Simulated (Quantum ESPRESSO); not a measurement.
**GaN under biaxial strain, [001] free**

How do the gap, the valleys and the masses of GaN change in a film strained to its substrate, grown along [001]? The cell was relaxed beforehand at this level; its volume lies 4.0 % over that of the starting entry.

Main program and level: Quantum ESPRESSO 7.5; DFT PBE, scalar-relativistic, plane waves, PseudoDojo norm-conserving pseudopotentials, table sr-pbe-0.4.1-standard.

The database entry behind the starting cell differs from later determinations by our own check (about 0.3 % short, ideal inner coordinate), so it need not match the best structure at ambient conditions.

## (1) The structure

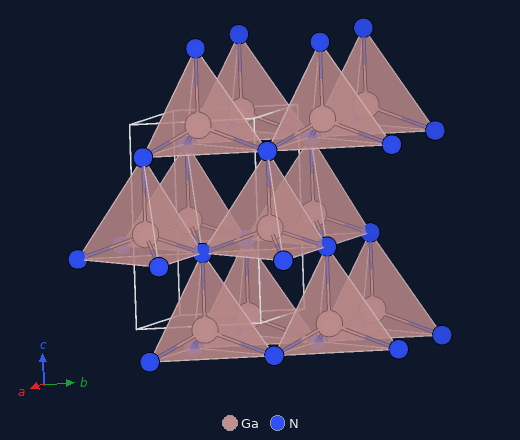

Start, viewed slightly off an axis; gallium pink, nitrogen blue. 2×2×1 cells are drawn. Some periodic images of atoms are drawn too.

Structure file:

```cif
data_structure
_symmetry_space_group_name_H-M 'P6_3mc'
_symmetry_Int_Tables_number 186
_cell_length_a 3.2192
_cell_length_b 3.2192
_cell_length_c 5.2438
_cell_angle_alpha 90.000
_cell_angle_beta 90.000
_cell_angle_gamma 120.000
_cell_volume 47.06
loop_
_atom_site_label
_atom_site_type_symbol
_atom_site_symmetry_multiplicity
_atom_site_Wyckoff_symbol
_atom_site_fract_x
_atom_site_fract_y
_atom_site_fract_z
_atom_site_occupancy
Ga1 Ga 2 b 0.33333 0.66667 0.99913 1
N1 N 2 b 0.33333 0.66667 0.37587 1
```

## (2) Ground state

The ground state of the cell from which the strained cells are made.

Contents of scf.in:

```
&control
   calculation = 'scf'
   prefix = 'x'
   outdir = './tmp'
   pseudo_dir = './pseudo'
   tprnfor = .true.
   tstress = .true.
/
&system
   ibrav = 0
   nat = 4
   ntyp = 2
   ecutwfc = 84.0
   occupations = 'fixed'
   nbnd = 20
/
&electrons
   conv_thr = 1.0d-12
   mixing_beta = 0.7
   electron_maxstep = 100
/
ATOMIC_SPECIES
 Ga     69.7230  Ga.upf
 N      14.0070  N.upf
CELL_PARAMETERS angstrom
     3.219190590    0.000000000    0.000000000
    -1.609595295    2.787900830    0.000000000
     0.000000000    0.000000000    5.243822957
ATOMIC_POSITIONS crystal
 Ga     0.333333333   0.666666667  -0.000867143
 Ga     0.666666667   0.333333333   0.499132857
 N      0.333333333   0.666666667   0.375867143
 N      0.666666667   0.333333333   0.875867143
K_POINTS automatic
 9 9 4 0 0 0
```

Started as:

```sh
OMP_NUM_THREADS=1 mpirun -n 4 pw.x -nk 4 -in scf.in > scf.out
```

Output:

```text
Program PWSCF v.7.5

     This program is part of the open-source Quantum ESPRESSO suite
     for quantum simulation of materials; please cite
         "P. Giannozzi et al., J. Phys.:Condens. Matter 21 395502 (2009);
         "P. Giannozzi et al., J. Phys.:Condens. Matter 29 465901 (2017);
         "P. Giannozzi et al., J. Chem. Phys. 152 154105 (2020);
     in publications or presentations arising from this work. More details at

     Message from routine setup:
[...]
Total force =     0.000008     Total SCF correction =     0.000000

     Computing stress (Cartesian axis) and pressure

          total   stress  (Ry/bohr**3)                   (kbar)     P=        0.22
   0.00000144   0.00000000  -0.00000000            0.21        0.00       -0.00
   0.00000000   0.00000144  -0.00000000            0.00        0.21       -0.00
  -0.00000000  -0.00000000   0.00000162           -0.00       -0.00        0.24

     Writing all to output data dir ./tmp/x.save/ :
     XML data file, charge density, pseudopotentials, collected wavefunctions

   JOB DONE.
[key lines of the parts left out:]
!    total energy              =    -347.52272180 Ry
convergence has been achieved in  20 iterations
```

Wall time 23 s (4 MPI ranks of Arm Neoverse V1, shared host); peak memory 0.08 GiB; 93 s of CPU time.

A gap read on the k-mesh alone can miss the band edges.

This step gave:

```yaml
free_energy: -4728.2875 eV
energy_per_atom: -1182.0719 eV
volume_per_atom: 11.77 Å³
pressure: 0.02200 GPa
gap_on_the_ground_state_mesh: 1.743 eV
```

At this level the gap is 1.74 eV on the k-mesh of the self-consistent run, which can miss the band edges.

## (3) Cell, strain +0 %

The unstrained member of the series.

Contents of relax.in:

```
&control
   calculation = 'relax'
   prefix = 'x'
   outdir = './tmp'
   pseudo_dir = './pseudo'
   tprnfor = .true.
   tstress = .true.
   forc_conv_thr = 1.5d-04
   etot_conv_thr = 1.0d-06
   nstep = 40
/
&system
   ibrav = 0
   nat = 4
   ntyp = 2
   ecutwfc = 84.0
   occupations = 'smearing'
   smearing = 'gaussian'
   degauss = 0.001
/
&electrons
   conv_thr = 1.0d-10
   mixing_beta = 0.7
   electron_maxstep = 100
/
&ions
/
ATOMIC_SPECIES
 Ga     69.7230  Ga.upf
 N      14.0070  N.upf
CELL_PARAMETERS angstrom
     3.219190590    0.000000000    0.000000000
    -1.609595295    2.787900830    0.000000000
     0.000000000    0.000000000    5.244149065
ATOMIC_POSITIONS crystal
 Ga     0.333333333   0.666666667  -0.000867143
 Ga     0.666666667   0.333333333   0.499132857
 N      0.333333333   0.666666667   0.375867143
 N      0.666666667   0.333333333   0.875867143
K_POINTS automatic
 9 9 4 0 0 0
```

Started as:

```sh
OMP_NUM_THREADS=1 mpirun -n 4 pw.x -nk 4 -in relax.in > relax.out
```

Output:

```text
[banner, memory and clock lines left out]
Program PWSCF v.7.5

     Message from routine setup:
     using ibrav=0 with symmetry is DISCOURAGED, use correct ibrav instead

     G-vector sticks info

     bravais-lattice index     =            0
     lattice parameter (alat)  =       6.0834  a.u.
     unit-cell volume          =     317.6111 (a.u.)^3
     number of atoms/cell      =            4
     number of atomic types    =            2
[...]
End of BFGS Geometry Optimization

     Final energy             =    -347.5227218381 Ry
Begin final coordinates

ATOMIC_POSITIONS (crystal)
Ga               0.3333333330        0.6666666670       -0.0008671430
Ga               0.6666666670        0.3333333330        0.4991328570
N                0.3333333330        0.6666666670        0.3758671430
N                0.6666666670        0.3333333330        0.8758671430
End final coordinates

     XML data file, charge density, pseudopotentials, collected wavefunctions
[key lines of the parts left out:]
!    total energy              =    -347.52272184 Ry
the Fermi energy is    10.4167 ev
convergence has been achieved in  14 iterations
```

Wall time 18 s (4 MPI ranks); peak memory 0.09 GiB.

Hardly anything moved in the relaxation; the energy changed by under 0.2 meV an atom.

The pressure is 0.01 GPa.

## (4) Band edges, strain +0 %

Central differences along 13 directions give the curvature at each extremum. Two step lengths are used, which the caption names.

Contents of bands.in:

```
&control
  verbosity = 'high'
   calculation = 'bands'
   prefix = 'x'
   outdir = './tmp'
   pseudo_dir = './pseudo'
/
&system
  nbnd = 28
   ibrav = 0
   nat = 4
   ntyp = 2
   ecutwfc = 84.0
   occupations = 'smearing'
   smearing = 'gaussian'
   degauss = 0.001
/
&electrons
  diago_full_acc = .true.
  diago_thr_init = 1.0d-9
   conv_thr = 1.0d-10
   mixing_beta = 0.7
   electron_maxstep = 100
/
ATOMIC_SPECIES
 Ga     69.7230  Ga.upf
 N      14.0070  N.upf
CELL_PARAMETERS angstrom
     3.219190590    0.000000000    0.000000000
    -1.609595295    2.787900830    0.000000000
     0.000000000    0.000000000    5.244149065
ATOMIC_POSITIONS crystal
 Ga     0.333333333   0.666666667  -0.000867143
 Ga     0.666666667   0.333333333   0.499132857
 N      0.333333333   0.666666667   0.375867143
 N      0.666666667   0.333333333   0.875867143
K_POINTS crystal
 106
   0.000000000  0.000000000  0.000000000 1
   0.004098801 -0.002049400  0.000000000 1
   0.000000000  0.003549666  0.000000000 1
   0.000000000  0.000000000  0.006677058 1
   0.002898290  0.001060848  0.000000000 1
   0.002898290 -0.003959138  0.000000000 1
   0.002898290 -0.001449145  0.004721393 1
   0.002898290 -0.001449145 -0.004721393 1
      [... 98 more points cut here ...]
```

Started as:

```sh
OMP_NUM_THREADS=1 mpirun -n 4 pw.x -nk 4 -in bands.in > bands.out
```

Output:

```text
[banner, memory and clock lines left out]
Program PWSCF v.7.5

     Atomic positions and unit cell read from directory:
     ./tmp/x.save/

     Message from routine setup:
     using ibrav=0 with symmetry is DISCOURAGED, use correct ibrav instead

     G-vector sticks info

     bravais-lattice index     =            0
     lattice parameter (alat)  =       6.0834  a.u.
     unit-cell volume          =     317.6111 (a.u.)^3
     number of atoms/cell      =            4
     number of atomic types    =            2
     number of electrons       =        36.00
[...]
21.6860  21.6871  24.6279  25.6775

          k = 0.0000 0.0041 0.0000 (  4067 PWs)   bands (ev):

[...]
21.6860  21.6871  24.6279  25.6775

          k = 0.0000 0.0000 0.0041 (  4067 PWs)   bands (ev):

[...]
21.6864  21.6864  24.6296  25.6791

     [... levels at further points cut ...]
          k = 0.0089-0.0089-0.0089 (  4073 PWs)   bands (ev):

[...]
-3.1403  -3.0507  -3.0505  -1.7516   3.3302   9.1664   9.1733  10.1189
    10.1549  10.1652  11.9315  14.2689  19.1904  19.9239  19.9380  20.7299
    21.6774  21.6875  24.6195  25.6717

     XML data file, pseudopotentials, collected wavefunctions
```

Run time: 26 s. Hardware: 4 MPI ranks; peak memory 0.09 GiB.

Principal masses from central differences at 0.008 and 0.03 1/Å; none where several bands meet, where no mass tensor could be fitted or where the gap at the point is too small for a parabola; 0.04 and 0.08 1/Å away from Γ, extrapolated to zero step, since the plane-wave count jumps with k. Band extrema:

| band | point | k1 | k2 | k3 | valleys in the zone | degeneracy | E - E_VBM (eV) | direct gap there (eV) | m1 (m_e) | m2 (m_e) | m3 (m_e) | DOS mass of one valley (m_e) | conductivity mass (m_e) | non-parabolicity (1/eV) |
| --- | --- | --- | --- | --- | --- | --- | --- | --- | --- | --- | --- | --- | --- | --- |
| conduction | Γ | 0 | 0 | 0 | 1 | 1 | 1.743 | 1.743 | 0.146 | 0.162 | 0.162 | 0.157 | 0.156 | - |
| valence | Γ | 0 | 0 | 0 | 1 | 2 | 0 | 1.743 | - | - | - | - | - | - |

The gap is 1.743 eV.

## (5) Cell, strain -0.5 %

The strain in the plane is imposed. The free axis is adjusted in a few runs until its stress vanishes, with the ions relaxed where symmetry leaves them free; the last run is shown.

The cell differs from the one that the last finished run ended in (a 3.219 → 3.203 Å, b 3.219 → 3.203 Å, c 5.244 → 5.256 Å).

Changes to relax.in since step 3:

```diff
@@ -31,5 +31,5 @@
 CELL_PARAMETERS angstrom
-     3.219190590    0.000000000    0.000000000
-    -1.609595295    2.787900830    0.000000000
-     0.000000000    0.000000000    5.244149065
+     3.203094637    0.000000000    0.000000000
+    -1.601547319    2.773961326    0.000000000
+     0.000000000    0.000000000    5.256185295
 ATOMIC_POSITIONS crystal
```

Started as:

```sh
OMP_NUM_THREADS=1 mpirun -n 4 pw.x -nk 4 -in relax.in > relax.out
```

Output:

```text
[banner, memory and clock lines left out]
Program PWSCF v.7.5

     Message from routine setup:
     using ibrav=0 with symmetry is DISCOURAGED, use correct ibrav instead

     G-vector sticks info

     bravais-lattice index     =            0
     lattice parameter (alat)  =       6.0530  a.u.
     unit-cell volume          =     315.1646 (a.u.)^3
     number of atoms/cell      =            4
     number of atomic types    =            2
[...]
(criteria: energy <  1.0E-06 Ry, force <  1.5E-04 Ry/Bohr)

     End of BFGS Geometry Optimization

     Final energy             =    -347.5224978580 Ry

     File ./tmp/x.bfgs deleted, as requested
Begin final coordinates

ATOMIC_POSITIONS (crystal)
[...]
N                0.3333333330        0.6666666670        0.3752798840
N                0.6666666670        0.3333333330        0.8752798840
End final coordinates

     XML data file, charge density, pseudopotentials, collected wavefunctions
[key lines of the parts left out:]
!    total energy              =    -347.52249786 Ry
the Fermi energy is    10.5821 ev
convergence has been achieved in   5 iterations
```

Elapsed: 43 s, on 4 MPI ranks; peak memory 0.18 GiB; 2.9 min of CPU time.

Hardly anything moved in the relaxation; the energy changed by under 0.2 meV an atom.

With a free strain of +0.24 %, built into this cell, the stress on the free axis is gone.

## (6) Band edges, strain -0.5 %

Contents of bands.in:

```
&control
  verbosity = 'high'
   calculation = 'bands'
   prefix = 'x'
   outdir = './tmp'
   pseudo_dir = './pseudo'
/
&system
  nbnd = 28
   ibrav = 0
   nat = 4
   ntyp = 2
   ecutwfc = 84.0
   occupations = 'smearing'
   smearing = 'gaussian'
   degauss = 0.001
/
&electrons
  diago_full_acc = .true.
  diago_thr_init = 1.0d-9
   conv_thr = 1.0d-10
   mixing_beta = 0.7
   electron_maxstep = 100
/
ATOMIC_SPECIES
 Ga     69.7230  Ga.upf
 N      14.0070  N.upf
CELL_PARAMETERS angstrom
     3.203094637    0.000000000    0.000000000
    -1.601547319    2.773961326    0.000000000
     0.000000000    0.000000000    5.256185295
ATOMIC_POSITIONS crystal
 Ga     0.333333333   0.666666667  -0.000279884
 Ga     0.666666667   0.333333333   0.499720116
 N      0.333333333   0.666666667   0.375279884
 N      0.666666667   0.333333333   0.875279884
K_POINTS crystal
 106
   0.000000000  0.000000000  0.000000000 1
   0.004078307 -0.002039153  0.000000000 1
   0.000000000  0.003531917  0.000000000 1
   0.000000000  0.000000000  0.006692383 1
   0.002883798  0.001055543  0.000000000 1
   0.002883798 -0.003939342  0.000000000 1
   0.002883798 -0.001441899  0.004732229 1
   0.002883798 -0.001441899 -0.004732229 1
      [... 98 more points cut here ...]
```

Started as:

```sh
OMP_NUM_THREADS=1 mpirun -n 4 pw.x -nk 4 -in bands.in > bands.out
```

Output:

```text
[banner, memory and clock lines left out]
Program PWSCF v.7.5

     Atomic positions and unit cell read from directory:
     ./tmp/x.save/

     Message from routine setup:
     using ibrav=0 with symmetry is DISCOURAGED, use correct ibrav instead

     G-vector sticks info

     bravais-lattice index     =            0
     lattice parameter (alat)  =       6.0530  a.u.
     unit-cell volume          =     315.1646 (a.u.)^3
     number of atoms/cell      =            4
     number of atomic types    =            2
     number of electrons       =        36.00
[...]
21.9087  21.9098  24.8588  25.8882

          k = 0.0000 0.0041 0.0000 (  4043 PWs)   bands (ev):

[...]
21.9087  21.9098  24.8588  25.8882

          k = 0.0000 0.0000 0.0041 (  4043 PWs)   bands (ev):

[...]
21.9091  21.9091  24.8608  25.8898

     [... levels at further points cut ...]
          k = 0.0088-0.0088-0.0088 (  4049 PWs)   bands (ev):

[...]
-3.0182  -2.9288  -2.9286  -1.6609   3.3738   9.3119   9.3188  10.2125
    10.2883  10.3003  12.0920  14.5178  19.3002  20.1536  20.1678  20.7890
    21.8999  21.9101  24.8486  25.8824

     XML data file, pseudopotentials, collected wavefunctions
```

Run time: 26 s. Hardware: 4 MPI ranks; peak memory 0.18 GiB; 1.7 min of CPU time.

Principal masses from central differences at 0.008 and 0.03 1/Å; none where several bands meet, where no mass tensor could be fitted or where the gap at the point is too small for a parabola; 0.04 and 0.08 1/Å away from Γ, extrapolated to zero step, since the plane-wave count jumps with k. Band extrema:

| band | point | k1 | k2 | k3 | valleys in the zone | degeneracy | E - E_VBM (eV) | direct gap there (eV) | m1 (m_e) | m2 (m_e) | m3 (m_e) | DOS mass of one valley (m_e) | conductivity mass (m_e) | non-parabolicity (1/eV) |
| --- | --- | --- | --- | --- | --- | --- | --- | --- | --- | --- | --- | --- | --- | --- |
| conduction | Γ | 0 | 0 | 0 | 1 | 1 | 1.769 | 1.769 | 0.148 | 0.166 | 0.166 | 0.16 | 0.159 | - |
| valence | Γ | 0 | 0 | 0 | 1 | 2 | 0 | 1.769 | - | - | - | - | - | - |

The gap is 1.769 eV, +26 meV against the first member of the series.

## (7) Cell, strain +0.5 %

The cell differs from the one that the last finished run ended in (a 3.203 → 3.235 Å, b 3.203 → 3.235 Å, c 5.256 → 5.232 Å).

Changes to relax.in since step 5:

```diff
@@ -31,5 +31,5 @@
 CELL_PARAMETERS angstrom
-     3.203094637    0.000000000    0.000000000
-    -1.601547319    2.773961326    0.000000000
-     0.000000000    0.000000000    5.256185295
+     3.235286543    0.000000000    0.000000000
+    -1.617643272    2.801840335    0.000000000
+     0.000000000    0.000000000    5.232223712
 ATOMIC_POSITIONS crystal
```

Started as:

```sh
OMP_NUM_THREADS=1 mpirun -n 4 pw.x -nk 4 -in relax.in > relax.out
```

Output:

```text
[banner, memory and clock lines left out]
Program PWSCF v.7.5

     Message from routine setup:
     using ibrav=0 with symmetry is DISCOURAGED, use correct ibrav instead

     G-vector sticks info

     bravais-lattice index     =            0
     lattice parameter (alat)  =       6.1138  a.u.
     unit-cell volume          =     320.0656 (a.u.)^3
     number of atoms/cell      =            4
     number of atomic types    =            2
[...]
(criteria: energy <  1.0E-06 Ry, force <  1.5E-04 Ry/Bohr)

     End of BFGS Geometry Optimization

     Final energy             =    -347.5225140873 Ry

     File ./tmp/x.bfgs deleted, as requested
Begin final coordinates

ATOMIC_POSITIONS (crystal)
[...]
N                0.3333333330        0.6666666670        0.3764238480
N                0.6666666670        0.3333333330        0.8764238480
End final coordinates

     XML data file, charge density, pseudopotentials, collected wavefunctions
[key lines of the parts left out:]
!    total energy              =    -347.52251409 Ry
the Fermi energy is    10.2540 ev
convergence has been achieved in   5 iterations
```

The job ended after 43 s (4 MPI ranks; peak memory 0.18 GiB).

No atom moved by 0.005 Å in the relaxation.

With a free strain of -0.22 %, built into this cell, the stress on the free axis is gone.

## (8) Band edges, strain +0.5 %

Contents of bands.in:

```
&control
  verbosity = 'high'
   calculation = 'bands'
   prefix = 'x'
   outdir = './tmp'
   pseudo_dir = './pseudo'
/
&system
  nbnd = 28
   ibrav = 0
   nat = 4
   ntyp = 2
   ecutwfc = 84.0
   occupations = 'smearing'
   smearing = 'gaussian'
   degauss = 0.001
/
&electrons
  diago_full_acc = .true.
  diago_thr_init = 1.0d-9
   conv_thr = 1.0d-10
   mixing_beta = 0.7
   electron_maxstep = 100
/
ATOMIC_SPECIES
 Ga     69.7230  Ga.upf
 N      14.0070  N.upf
CELL_PARAMETERS angstrom
     3.235286543    0.000000000    0.000000000
    -1.617643272    2.801840335    0.000000000
     0.000000000    0.000000000    5.232223712
ATOMIC_POSITIONS crystal
 Ga     0.333333333   0.666666667  -0.001423848
 Ga     0.666666667   0.333333333   0.498576152
 N      0.333333333   0.666666667   0.376423848
 N      0.666666667   0.333333333   0.876423848
K_POINTS crystal
 106
   0.000000000  0.000000000  0.000000000 1
   0.004119295 -0.002059647  0.000000000 1
   0.000000000  0.003567414  0.000000000 1
   0.000000000  0.000000000  0.006661874 1
   0.002912781  0.001066152  0.000000000 1
   0.002912781 -0.003978933  0.000000000 1
   0.002912781 -0.001456391  0.004710656 1
   0.002912781 -0.001456391 -0.004710656 1
      [... 98 more points cut here ...]
```

Started as:

```sh
OMP_NUM_THREADS=1 mpirun -n 4 pw.x -nk 4 -in bands.in > bands.out
```

Output:

```text
[banner, memory and clock lines left out]
Program PWSCF v.7.5

     Atomic positions and unit cell read from directory:
     ./tmp/x.save/

     Message from routine setup:
     using ibrav=0 with symmetry is DISCOURAGED, use correct ibrav instead

     G-vector sticks info

     bravais-lattice index     =            0
     lattice parameter (alat)  =       6.1138  a.u.
     unit-cell volume          =     320.0656 (a.u.)^3
     number of atoms/cell      =            4
     number of atomic types    =            2
     number of electrons       =        36.00
[...]
21.4672  21.4682  24.3986  25.4691

          k = 0.0000 0.0041 0.0000 (  4143 PWs)   bands (ev):

[...]
21.4672  21.4682  24.3986  25.4691

          k = 0.0000 0.0000 0.0041 (  4151 PWs)   bands (ev):

[...]
21.4675  21.4675  24.4001  25.4707

     [... levels at further points cut ...]
          k = 0.0089-0.0089-0.0089 (  4144 PWs)   bands (ev):

[...]
-3.2615  -3.1719  -3.1717  -1.8413   3.2859   9.0233   9.0303  10.0122
    10.0329  10.0367  11.7702  14.0239  19.0813  19.6979  19.7120  20.6744
    21.4587  21.4687  24.3920  25.4634

     XML data file, pseudopotentials, collected wavefunctions
```

Wall time 25 s (4 MPI ranks); peak memory 0.18 GiB; 1.7 min of CPU time.

Principal masses from central differences at 0.008 and 0.03 1/Å; none where several bands meet, where no mass tensor could be fitted or where the gap at the point is too small for a parabola; 0.04 and 0.08 1/Å away from Γ, extrapolated to zero step, since the plane-wave count jumps with k. Band extrema:

| band | point | k1 | k2 | k3 | valleys in the zone | degeneracy | E - E_VBM (eV) | direct gap there (eV) | m1 (m_e) | m2 (m_e) | m3 (m_e) | DOS mass of one valley (m_e) | conductivity mass (m_e) | non-parabolicity (1/eV) |
| --- | --- | --- | --- | --- | --- | --- | --- | --- | --- | --- | --- | --- | --- | --- |
| conduction | Γ | 0 | 0 | 0 | 1 | 1 | 1.708 | 1.708 | 0.144 | 0.158 | 0.158 | 0.153 | 0.153 | - |
| valence | Γ | 0 | 0 | 0 | 1 | 1 | 0 | 1.708 | - | - | - | - | - | - |

The gap is 1.708 eV, -35 meV against the first member of the series. An edge has no usable curvature at the listed point, so the true extremum may lie a little off it.

(Part 1 of 3 ends here.)

[Launcher and loader lines and one remark on files are left out of these logs.]

[Logs are printed without paths, hosts, clocks, repeated set-up lines and the standing remarks that a program may print on its own settings, such as how far it seeks lower states.]

[Hosts, paths, dates, database ids (printed as entryN), source tags and the programs' standing remarks are cut or masked in the printed files.]
